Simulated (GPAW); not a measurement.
## MnAs: what the settings do to the optical spectrum

Aim: to see which settings the spectrum of MnAs depends on, and what each costs. The cell comes from an older database entry, whose edges can differ from later determinations, mostly by under a per cent.

Program: GPAW 26.7.0. Level of theory: DFT, LDA, plane-wave PAW (GPAW data sets), scalar-relativistic, RPA, optical limit. Results are calculated unless marked as measured.

The database entry behind the starting cell differs from later determinations by our own check (0.1 to 0.3 % short, probably kX units), so it need not match the best structure at ambient conditions.

## 1. The structure

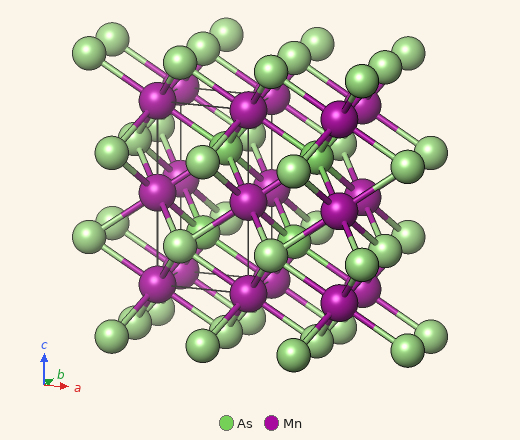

The starting structure, seen slightly off an axis (arsenic green, manganese purple). 2×1×1 cells are drawn. Some periodic images of atoms are drawn too.

## 2. Ground state

The self-consistent density comes first; it also tells whether there is a gap, which decides the occupations and the need for a Drude term.

This step: DFT, LDA, plane-wave PAW (GPAW data sets), scalar-relativistic, ground state (GPAW 26.7.0).

Contents of gs.py:

```python
from ase import Atoms
from ase.dft.bandgap import bandgap
from gpaw import GPAW, PW, FermiDirac

atoms = Atoms(['As', 'As', 'Mn', 'Mn'],
              cell=[[3.709999999977, 0.000000000000, 0.000000000000],
                    [-1.854999999988, 3.212954248020, 0.000000000000],
                    [0.000000000000, 0.000000000000, 5.691000000000]],
              scaled_positions=[[0.666666666667, 0.333333333333, 0.750000000000],
                                [0.333333333333, 0.666666666667, 0.250000000000],
                                [0.000000000000, 0.000000000000, 0.500000000000],
                                [0.000000000000, 0.000000000000, 0.000000000000]],
              pbc=[True, True, True])
atoms.set_initial_magnetic_moments([0.0, 0.0, 4.0, 4.0])
atoms.calc = GPAW(mode=PW(500), xc='LDA', kpts={'size': (9, 9, 4), 'gamma': True},
                  occupations=FermiDirac(0.05), maxiter=150, txt='gs.txt')
print('energy (eV)', atoms.get_potential_energy())
print('Fermi level (eV)', atoms.calc.get_fermi_level())
print('valence electrons', atoms.calc.get_number_of_electrons())
print('gap (eV)', bandgap(atoms.calc, output=None)[0])
print('direct gap (eV)', bandgap(atoms.calc, direct=True, output=None)[0])
print('moments', atoms.get_magnetic_moments().round(3).tolist())
atoms.calc.write('gs.gpw')
```

Started as:

```
> OMP_NUM_THREADS=1 python gs.py
```

Numbers of over 12 decimals in the logs are rounded to 6 here.

The log of the run:

```text
__  _  _
 | _ |_)|_||  |
 |__||  | ||/\| - 26.7.0

Versions:
  Python: 3.12.14
  ASE:    3.29.0
  Numpy:  2.5.5
  Scipy:  1.18.1
  Libxc:  7.0.0

Input parameters:
  mode=PW(ecut=500.0),
  kpts=MonkhorstPack(size=(9, 9, 4), gamma=True),
  maxiter=150,
  occupations=Occupations(name='fermi-dirac', width=0.05, fixmagmom=False),
  xc=XC(name='LDA')

Diagonalizing LCAO Hamiltonian
Converting LCAO to pw mode

            As
[...]
|         26 |        11.283 |     0.000 |        11.842 |     0.000 |
|        ... |               |           |               |           |
|         32 |        17.965 |     0.000 |        18.825 |     0.000 |

No gap
No difference between direct/indirect transitions

--- standard output ---
energy (eV) -32.537707
Fermi level (eV) 7.424064
valence electrons 40.0
gap (eV) 0.0
direct gap (eV) 0.0
moments [-0.088, -0.088, 2.889, 2.889]
[key lines of the parts left out:]
Converged in 12 steps
Free energy:     -32.551283
dipole moment: (-8.341666, -14.448190, -12.795803)  # |e|*Ang
```

It took 87 s on 1 thread of Arm Neoverse V2, shared host; peak memory 0.24 GiB.

This step gave:

| Property | Result |
| --- | --- |
| energy | -32.54 eV |
| Fermi energy | 7.424 eV |
| electrons | 40 |
| site moments | -0.088, -0.088, 2.889, 2.889 μB |

There are states at the Fermi level within the smearing, so the occupations stay smeared and the carriers get a Drude term.

## 3. Bands for the response

At the fixed density, many empty bands are solved on the mesh of the response, since the spectrum sums over them.

This step: DFT, LDA, plane-wave PAW (GPAW data sets), scalar-relativistic, bands at fixed density (GPAW 26.7.0).

Contents of nscf.py:

```python
from ase.dft.bandgap import bandgap
from gpaw import GPAW, FermiDirac

calc = GPAW('gs.gpw').fixed_density(kpts={'size': (12, 12, 12), 'gamma': True}, nbands=60, convergence={'bands': 54},
                                    occupations=FermiDirac(0.05), txt='nscf.txt')
print('gap (eV)', bandgap(calc, output=None)[0])
print('direct gap (eV)', bandgap(calc, direct=True, output=None)[0])
print('top band over the Fermi level (eV)', min(calc.get_eigenvalues(kpt=k)[53] for k in range(len(calc.get_ibz_k_points()))) - calc.get_fermi_level())
calc.write('full.gpw', mode='all')
```

Started as:

```
> OMP_NUM_THREADS=1 python nscf.py
```

The log of the run:

```text
Diagonalizing LCAO Hamiltonian
Converting LCAO to pw mode
convergence criteria:
- Maximum integral of absolute [eigenst]ate change: 4e-08 eV^2 / valence electron
maximum number of iterations: 150

SCF iterations
|iter     |      energy | eigst |  dens |  magmom |
|iter:   1||             | +3.12 |       |  +5.8292|
|iter:   2||             | +1.91 |       |  +5.8292|
|iter:   3||             | +0.66 |       |  +5.8292|
[...]
|iter:  20||             | -7.19 |       |  +5.8292|
|iter:  21||             | -7.37 |       |  +5.8292|
|iter:  22||             | -7.60c|       |  +5.8292|
SCF steps: 22
  __  _  _
 | _ |_)|_||  |
 |__||  | ||/\| - 26.7.0

Versions:
  Python: 3.12.14
  ASE:    3.29.0
  Numpy:  2.5.5
  Scipy:  1.18.1
  Libxc:  7.0.0

Input parameters:
  mode=PW(ecut=500.0),
  convergence={'bands': 54},
  gpts=array([20, 20, 30]),
  kpts=MonkhorstPack(size=(12, 12, 12), gamma=True),
  maxiter=150,
  nbands=60,
  occupations=Occupations(name='fermi-dirac', width=0.05, fixmagmom=False),
  parallel={},
  xc=XC(name='LDA')

--- standard output ---
gap (eV) 0.0
direct gap (eV) 0.0
top band over the Fermi level (eV) 25.243946
```

The job ended after 15 min (1 thread; peak memory 0.9 GiB).

## 4. Dielectric function, RPA

Transitions between filled and empty bands, summed over the zone, give the optical response, so mesh, band count and broadening shape it.

The induced potential is part of this response.

This step: DFT, LDA, plane-wave PAW (GPAW data sets), scalar-relativistic, RPA, optical limit (GPAW 26.7.0).

Contents of df.py:

```python
from gpaw.response.df import DielectricFunction

df = DielectricFunction('full.gpw', frequencies={'type': 'nonlinear', 'domega0': 0.03, 'omega2': 8},
                        ecut=30,
                        eta=0.1,
                        nbands=54,
                        rate=0.05,
                        txt='df.txt')
for direction in ['x', 'z']:
    df.get_dielectric_function(xc='RPA', direction=direction, filename=f'df_{direction}.csv')
```

Started as:

```
> OMP_NUM_THREADS=1 python df.py
```

The log of the run:

```text
Using integrator: PointIntegrator
NonLinearFrequencyDescriptor(from 0.000 to 111.860 eV, 550 points)
Nonperiodic BCs:  [False False False]
Using integrator: PointIntegrator
NonLinearFrequencyDescriptor(from 0.000 to 111.860 eV, 550 points)
Nonperiodic BCs:  [False False False]
Using integrator: PointIntegrator

Calculating chi0 body with:
    Ground state adapter containing:
    Number of spins: 2
    Number of kpoints: 1728
    Number of irreducible kpoints: 193
    Number of completely occupied states: 14
    Number of partially occupied states: 26

[...]
Integral kind: spectral function wings

Calculating drude chi0 with:
    Number of frequency points:550
    Plasma frequency decay rate: 0.05 eV

    Ground state adapter containing:
    Number of spins: 2
    Number of kpoints: 1728
    Number of irreducible kpoints: 193
    Number of completely occupied states: 14
    Number of partially occupied states: 26

Symmetries of q_c:
    Direct symmetries (Uq -> q): 12
    Indirect symmetries (TUq -> q): 0
In total 12 allowed symmetries.

193 groups of equivalent kpoints. 88.831019% reduction.

Integral kind: intraband
Plasma frequency:
[[3.71-0.j 0.  +0.j 0.  +0.j]
 [0.  +0.j 3.71-0.j 0.  -0.j]
 [0.  +0.j 0.  +0.j 4.6 -0.j]]
```

It took 2.8 min on 1 thread; peak memory 0.32 GiB.

Sum at mesh points, not converged in k. Im ε against photon energy; read off at these points:

```tsv
photon energy (eV)	E ∥ x	E ∥ z
1.0	32.1	26.1
2.0	14.7	14.0
3.0	13.3	11.3
3.5	14.1	13.4
4.0	12.5	12.3
5.0	8.47	10.3
6.0	5.05	3.97
7.0	3.16	4.00
8.0	4.69	3.99
9.0	3.77	2.63
10.0	2.26	2.31
11.0	1.99	1.89
12.0	1.42	1.41
13.0	1.09	1.24
14.0	0.920	1.04
```

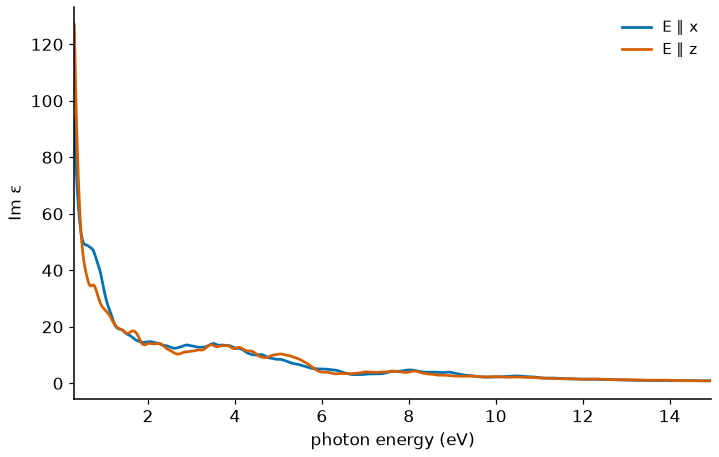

Im ε, plotted against photon energy.

The Im ε (E ∥ x) has a distinct peak at 3.51 eV. 

## 5. Fewer bands

Transitions reach only as high as the empty bands summed, and the bands left out also lower the static response.

df.py: that of step 4 with these lines changed.

```diff
@@ -5,6 +5,6 @@
                         eta=0.1,
-                        nbands=54,
+                        nbands=31,
                         rate=0.05,
                         txt='df.txt')
-for direction in ['x', 'z']:
+for direction in ['x']:
     df.get_dielectric_function(xc='RPA', direction=direction, filename=f'df_{direction}.csv')
```

Started as:

```
> OMP_NUM_THREADS=1 python df.py
```

The log of the run:

```text
Using integrator: PointIntegrator
NonLinearFrequencyDescriptor(from 0.000 to 90.926 eV, 532 points)
Nonperiodic BCs:  [False False False]
Using integrator: PointIntegrator
NonLinearFrequencyDescriptor(from 0.000 to 90.926 eV, 532 points)
Nonperiodic BCs:  [False False False]
Using integrator: PointIntegrator

Calculating chi0 body with:
    Ground state adapter containing:
    Number of spins: 2
    Number of kpoints: 1728
    Number of irreducible kpoints: 193
    Number of completely occupied states: 14
    Number of partially occupied states: 26

[...]
Integral kind: spectral function wings

Calculating drude chi0 with:
    Number of frequency points:532
    Plasma frequency decay rate: 0.05 eV

    Ground state adapter containing:
    Number of spins: 2
    Number of kpoints: 1728
    Number of irreducible kpoints: 193
    Number of completely occupied states: 14
    Number of partially occupied states: 26

Symmetries of q_c:
    Direct symmetries (Uq -> q): 12
    Indirect symmetries (TUq -> q): 0
In total 12 allowed symmetries.

193 groups of equivalent kpoints. 88.831019% reduction.

Integral kind: intraband
Plasma frequency:
[[3.71-0.j 0.  +0.j 0.  +0.j]
 [0.  +0.j 3.71-0.j 0.  -0.j]
 [0.  +0.j 0.  +0.j 4.6 -0.j]]
```

It took 96 s on 1 thread; peak memory 0.31 GiB.

The runs together. The Im ε by photon energy; read off at these points:

```tsv
photon energy (eV)	base run	fewer bands
1.0	32.1	32.1
2.0	14.7	14.7
3.0	13.3	13.2
3.5	14.1	14.0
4.0	12.5	12.5
5.0	8.47	8.47
6.0	5.05	5.04
7.0	3.16	3.17
8.0	4.69	4.71
9.0	3.77	3.76
10.0	2.26	2.15
11.0	1.99	1.74
12.0	1.42	-
13.0	1.09	-
14.0	0.920	-
```

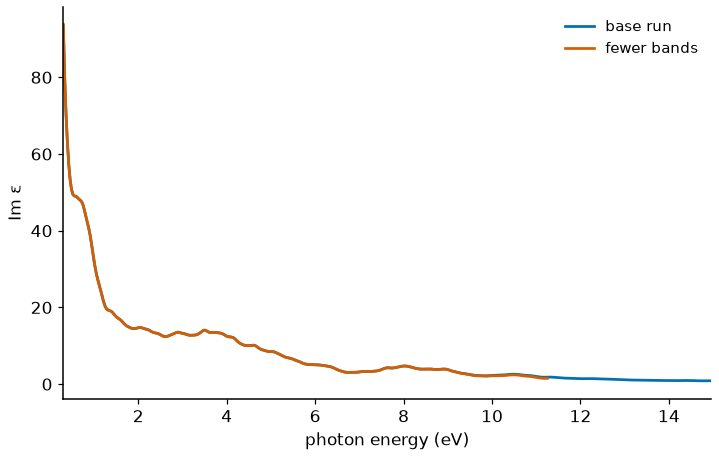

Im ε against photon energy.

The Im ε (base run) has a distinct peak at 3.51 eV. 

## 6. Local-field cutoff, 100 eV

The size of the dielectric matrix is changed.

Contents of df.py:

```python
from gpaw.response.df import DielectricFunction

df = DielectricFunction('full.gpw', frequencies={'type': 'nonlinear', 'domega0': 0.03, 'omega2': 8},
                        ecut=100,
                        eta=0.1,
                        nbands=54,
                        rate=0.05,
                        txt='df.txt')
for direction in ['z']:
    df.get_dielectric_function(xc='RPA', direction=direction, filename=f'df_{direction}.csv')
```

Started as:

```
> OMP_NUM_THREADS=1 python df.py
```

The log of the run:

```text
Using integrator: PointIntegrator
NonLinearFrequencyDescriptor(from 0.000 to 111.860 eV, 550 points)
Nonperiodic BCs:  [False False False]
Using integrator: PointIntegrator
NonLinearFrequencyDescriptor(from 0.000 to 111.860 eV, 550 points)
Nonperiodic BCs:  [False False False]
Using integrator: PointIntegrator

Calculating chi0 body with:
    Ground state adapter containing:
    Number of spins: 2
    Number of kpoints: 1728
    Number of irreducible kpoints: 193
    Number of completely occupied states: 14
    Number of partially occupied states: 26

[...]
Integral kind: spectral function wings

Calculating drude chi0 with:
    Number of frequency points:550
    Plasma frequency decay rate: 0.05 eV

    Ground state adapter containing:
    Number of spins: 2
    Number of kpoints: 1728
    Number of irreducible kpoints: 193
    Number of completely occupied states: 14
    Number of partially occupied states: 26

Symmetries of q_c:
    Direct symmetries (Uq -> q): 12
    Indirect symmetries (TUq -> q): 0
In total 12 allowed symmetries.

193 groups of equivalent kpoints. 88.831019% reduction.

Integral kind: intraband
Plasma frequency:
[[3.71-0.j 0.  +0.j 0.  +0.j]
 [0.  +0.j 3.71-0.j 0.  -0.j]
 [0.  +0.j 0.  +0.j 4.6 -0.j]]
```

Wall time 3.1 min (1 thread); peak memory 0.75 GiB.

The runs together. The Im ε by photon energy; read off at these points:

```tsv
photon energy (eV)	base run	local-field cutoff, 100 eV
1.0	26.1	26.0
2.0	14.0	14.0
3.0	11.3	11.1
3.5	13.4	12.9
4.0	12.3	11.9
5.0	10.3	10.1
6.0	3.97	4.06
7.0	4.00	4.00
8.0	3.99	4.02
9.0	2.63	2.69
10.0	2.31	2.35
11.0	1.89	1.92
12.0	1.41	1.44
13.0	1.24	1.24
14.0	1.04	1.01
```

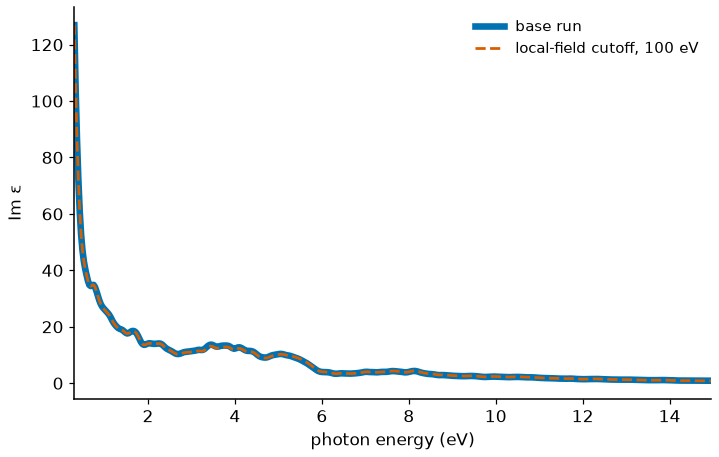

Im ε, plotted against photon energy.

The Im ε (base run) has a distinct peak at 3.47 eV. 

## 7. Summary of results

**Reading.** The carriers' damping of 0.05 eV is typed, not computed; it shapes the response at the lowest energies. The magnetic state comes from one start and need not be the lowest. In this version of GPAW the matrix elements of the optical limit are incomplete, which can lower ε − 1 by up to a tenth where first-row anions or d states rule, and shift it by more in d metals. GPAW's carrier term has the form −ωp²/(ω + i·rate)², which damps like twice the rate and fails at low energy, so the curves leave the lowest energies out. In the base run the sum runs over mesh points 0.16 Å⁻¹ apart with no interpolation, so peaks are partly noise of the mesh, and the Drude plasma energy, a sum over the Fermi surface, isn't converged.

[Machine, clock and banner lines and Python warnings are left out of the logs.]

[Logs are printed without paths, hosts, clocks, repeated set-up lines and the standing remarks that a program may print on its own settings, such as how far it seeks lower states.]

[Hosts, paths, dates, database ids (printed as entryN), source tags and the programs' standing remarks are cut or masked in the printed files.]
